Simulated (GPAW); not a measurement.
Two runs on Ga2O3 (C2/m).

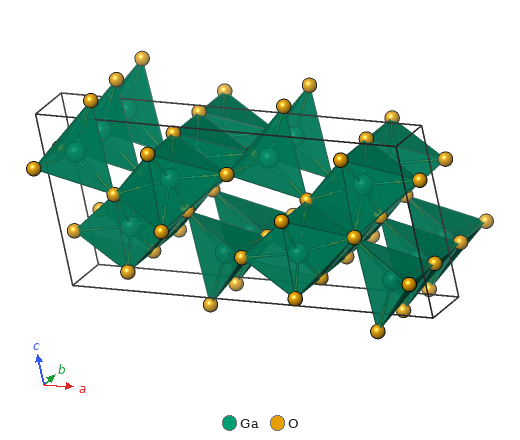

The structure (gallium teal, oxygen orange). 1×2×1 conventional cells are drawn. Some periodic images of atoms are drawn too.

Symmetry: C2/m, No. 12, monoclinic system. The conventional cell has a = 12.214 Å, b = 3.037 Å, c = 5.798 Å, α = 90.00°, β = 103.83°, γ = 90.00°. Nearest to Ga lie 4 O at 1.83 to 1.86 Å. Nearest to Ga lie 6 O at 1.94 to 2.07 Å. Nearest to O lie 3 Ga at 1.83 to 1.94 Å. Nearest to O lie 4 Ga at 1.86 to 2.07 Å. Nearest to O lie 3 Ga at 1.83 to 1.94 Å. Farther neighbours and most contacts between anions are not listed.

```cif
data_structure
_symmetry_space_group_name_H-M 'P 1'
_symmetry_Int_Tables_number 1
_cell_length_a 6.2930
_cell_length_b 6.2930
_cell_length_c 5.7981
_cell_angle_alpha 103.414
_cell_angle_beta 103.414
_cell_angle_gamma 27.928
_cell_volume 104.42
loop_
_atom_site_label
_atom_site_type_symbol
_atom_site_fract_x
_atom_site_fract_y
_atom_site_fract_z
_atom_site_occupancy
Ga1 Ga 0.09050 0.09050 0.79460 1
Ga2 Ga 0.90950 0.90950 0.20540 1
Ga3 Ga 0.65866 0.65866 0.31402 1
Ga4 Ga 0.34134 0.34134 0.68598 1
O5 O 0.16450 0.16450 0.10980 1
O6 O 0.83550 0.83550 0.89020 1
O7 O 0.17330 0.17330 0.56320 1
O8 O 0.82670 0.82670 0.43680 1
O9 O 0.49590 0.49590 0.25660 1
O10 O 0.50410 0.50410 0.74340 1
```

The cell and positions come from the Crystallography Open Database and are kept as given unless a step says otherwise.

The first (GPAW, G0W0 on PBE, PAW, 4×4×2 mesh, 311 bands, screening to 120 eV, Godby-Needs plasmon pole) moved the gap on the mesh from 2.43 eV to 4.52 eV.

**Question.** What gap does the second give (GPAW, one-shot PBE0 on PBE, PAW, 4×4×2 mesh, static)?

4.92 eV, that is +0.40 eV from the first. A hybrid holds a fixed share of exchange, and no screening is computed.

The 4×4×2 mesh is coarse for this cell, which bears on the long-range parts of exchange and screening.

Wall times in the study that this comes from, which may hold more runs than are used here (GPAW, Ga2O3, 10 atoms, cutoff 600 eV), all on 12 MPI ranks of Intel Xeon 6975P-C (Granite Rapids), shared host:

| run | level | k-mesh | bands | screening cutoff | frequencies | wall time |
| --- | --- | --- | --- | --- | --- | --- |
| SCF | PBE | 8×8×4 | – | – | – | 32 s |
| states at fixed density | PBE | 4×4×2 | 680 | – | – | 74 s |
| G0W0 | PBE | 4×4×2 | 311 | 120 eV | plasmon pole | 4.1 min |
| hybrid levels | PBE0 on PBE | 4×4×2 | – | – | – | 7.5 s |

Each time is that of one step. Some steps read the files of earlier runs, which need not all be listed here.

[Paths, hosts, dates, memory and timing lines, banners, echoed tables and standing remarks are left out of the program output.]

[Logs are printed without paths, hosts, clocks, repeated set-up lines and the standing remarks that a program may print on its own settings, such as how far it seeks lower states.]

[Runs of the session that timed out or met a known fault of the program may be left out.]

[Hosts, paths, dates, database ids (printed as entryN), source tags and the programs' standing remarks are cut or masked in the printed files.]
